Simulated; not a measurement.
Single-point calculation of C2H7AlFN

- system: C2H7AlFN
- method: RHF-CCSD(T), frozen core/def2-TZVPP

The geometry comes from this level: PBE0-D4/def2-TZVP.

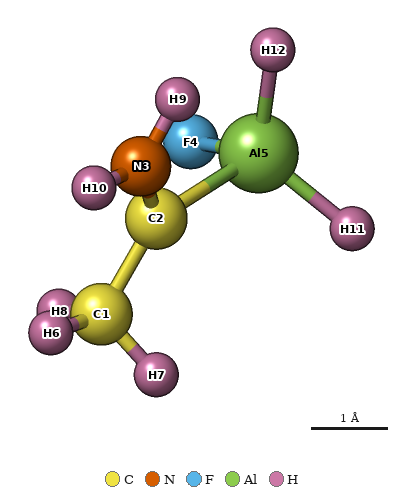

Figure 1. The input geometry (ball-and-stick view, seen at a tilt; atoms are numbered from 1 in the order of the input). Sticks mark near contacts. Bond lengths as drawn: Al–C 2.08 Å, Al–F 1.68 Å, Al–H 1.60 to 1.62 Å, C–C 1.47 Å, C–H 1.09 to 1.10 Å, C–N 1.29 Å and H–N 1.02 Å.

### Input file
```yaml
crystal:
  periodic: [false, false, false]
  atoms:
    - {symbol: C, position_ang: [-1.250649, 0.464293, 0.851557]}
    - {symbol: C, position_ang: [0.045328, 0.084632, 0.260544]}
    - {symbol: N, position_ang: [1.108857, 0.276771, 0.965525]}
    - {symbol: F, position_ang: [-0.245036, 0.397202, -2.661794]}
    - {symbol: Al, position_ang: [0.412806, -0.743770, -1.616327]}
    - {symbol: H, position_ang: [-1.193336, 0.892257, 1.858389]}
    - {symbol: H, position_ang: [-1.900587, -0.415748, 0.859329]}
    - {symbol: H, position_ang: [-1.735561, 1.174009, 0.173856]}
    - {symbol: H, position_ang: [2.005686, 0.034851, 0.550799]}
    - {symbol: H, position_ang: [1.102624, 0.662191, 1.905484]}
    - {symbol: H, position_ang: [-0.304190, -2.174487, -1.622476]}
    - {symbol: H, position_ang: [2.030956, -0.707300, -1.490783]}
basis:
  gaussian: {orbitals: def2-TZVPP}
correlation: {method: ccsd_t}
```

Hardware: 4 threads of Arm Neoverse V1, 23 GiB of memory available, shared host.

Launched with:
```bash
dft run in.yaml --threads 4 --pin off --events-out ev --progress --plain --max-ram 10444MiB
```

### The program's output
```
Functional definition: HF
  name "HF"
  cite "Fock, Z. Phys. 61, 126 (1930) doi:10.1007/BF01340294"
  parent pbe
  exchange = exact_x
  correlation = 0
1561 factors; integrals over basis functions are off by at most 1.3e-3 eV
mean field evaluation 1: about -12942.4475 eV, gradient 4.2e1 eV
mean field evaluation 2: about -12942.6475 eV, gradient 4.2e1 eV
mean field evaluation 4: about -12946.5959 eV, gradient 4.4e0 eV
mean field evaluation 8: about -12946.6735 eV, gradient 2.8e-1 eV
mean field evaluation 16: about -12945.5769 eV, gradient 2.4e1 eV
mean field -12946.67400589 eV, -475.7814941455 hartree, gradient 6.5e-6 eV, S^2 0.000000; 0 other end points of the search recorded, 0 dependent functions left out
9 core orbitals not correlated: weight in the atoms' cores, before any rotation towards them, 1.000 or more for the frozen orbitals, at most 0.000 for the correlated occupied ones
reference -12946.67400589 eV, -475.7814941455 hartree; 15, 15 occupied and 240, 240 virtual orbitals, 1561 factors
second order -23.91220226 eV of doubles, -0.00000000 eV of singles
cycle   1  -24.39062342 eV  change   -4.8e-1 eV  update   1.1e-1
cycle   2  -24.97369049 eV  change   -5.8e-1 eV  update   3.2e-2
cycle   3  -25.11655955 eV  change   -1.4e-1 eV  update   1.8e-2
cycle   4  -25.10422929 eV  change    1.2e-2 eV  update   5.4e-3
cycle   5  -25.10056672 eV  change    3.7e-3 eV  update   2.6e-3
cycle   6  -25.10189612 eV  change   -1.3e-3 eV  update   1.0e-3
cycle   7  -25.10173732 eV  change    1.6e-4 eV  update   3.4e-4
cycle   8  -25.10153474 eV  change    2.0e-4 eV  update   1.3e-4
cycle   9  -25.10156186 eV  change   -2.7e-5 eV  update   5.3e-5
cycle  10  -25.10161203 eV  change   -5.0e-5 eV  update   1.8e-5
cycle  11  -25.10158888 eV  change    2.3e-5 eV  update   8.3e-6
```

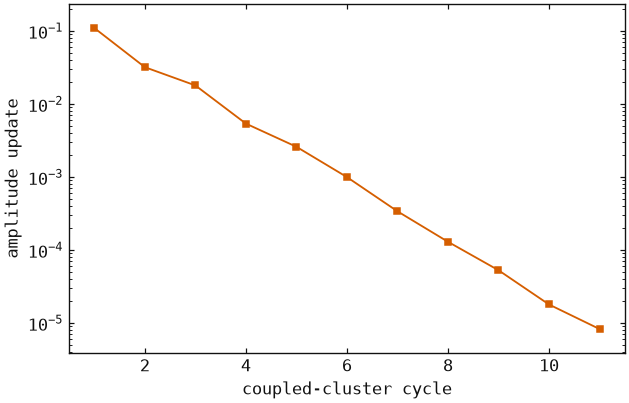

Figure 2. Convergence of the coupled-cluster equations: amplitude update against the coupled-cluster cycle. The residual falls at every step.

```
perturbative correction -0.88918047 eV, -0.0326767796 hartree
Total energy: -12972.66477523 eV, -476.7366373019 hartree
```

### Results in brief

| quantity | value |
| --- | --- |
| outcome | converged |
| total energy | −12972.6648 eV |
| mean-field energy | −12946.6740 eV |
| CCSD correlation | −25.1016 eV |
| (T) correction | −0.8892 eV |
| T1 diagnostic | 0.014 |
| SCF solution under orbital rotations | stable |
| wall time | 3.3 min (CPU time 13 min) |
| peak memory | 6.6 GiB |
